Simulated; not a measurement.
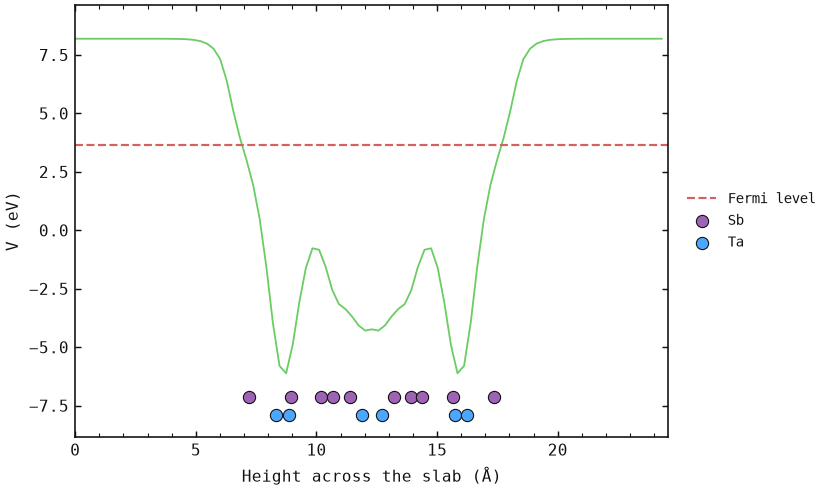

Plane-averaged electrostatic potential energy of an electron across the slab; circles at the bottom mark the heights of the atoms.

System: a (10−1) slab cut from TaSb2 (C2/m), of composition Ta3Sb5 (not the bulk's), ended by Sb planes, 16 atoms in the cell.

```yaml
crystal:
  lattice:
    - [3.63310, 0.00000, 0.00000]
    - [0.00000, 9.34881, 0.00000]
    - [0.00000, 0.00000, 24.58540]
  atoms:
    - { symbol: Sb, position: [0.00000, 0.68927, 0.29315] }
    - { symbol: Ta, position: [0.50000, 0.49695, 0.33927] }
    - { symbol: Ta, position: [0.50000, 0.19892, 0.36048] }
    - { symbol: Sb, position: [0.00000, 0.95729, 0.36311] }
    - { symbol: Sb, position: [0.00000, 0.38001, 0.41476] }
    - { symbol: Sb, position: [0.50000, 0.66667, 0.43452] }
    - { symbol: Sb, position: [0.50000, 0.08995, 0.46324] }
    - { symbol: Ta, position: [0.00000, 0.86738, 0.48284] }
    - { symbol: Ta, position: [0.00000, 0.54443, 0.51716] }
    - { symbol: Sb, position: [0.50000, 0.32185, 0.53676] }
    - { symbol: Sb, position: [0.50000, 0.74513, 0.56548] }
    - { symbol: Sb, position: [0.00000, 0.03180, 0.58524] }
    - { symbol: Sb, position: [0.00000, 0.45452, 0.63689] }
    - { symbol: Ta, position: [0.50000, 0.21289, 0.63952] }
    - { symbol: Ta, position: [0.50000, 0.91486, 0.66073] }
    - { symbol: Sb, position: [0.00000, 0.72254, 0.70685] }
```

Method: DFT PBEsol, scalar-relativistic, plane waves, PAW, no spin polarisation, 10×4×1 k mesh.

Question: What is the work function?

Answer: The work function is 4.55 eV, the same on both faces. The two vacuum levels agree, so the slab has no net dipole along its normal.

Question: How thick are slab and vacuum?

Answer: The outermost atoms are 10.2 Å apart, which leaves 14.4 Å of vacuum in a cell 24.6 Å high.

Spin-orbit coupling is left out, which matters for Ta.

Time and hardware: the PBEsol single point behind this (16 atoms in its input) took 10 min of wall time on 4 threads of Arm Neoverse V1, with a peak memory of 5.6 GiB. Launch command: `dft run input.yaml --threads 4 --pin off --max-ram 10240MiB --backend cpu --events-out ev --progress --plain --runs-dir out`. The host was shared, and the program was a development build.
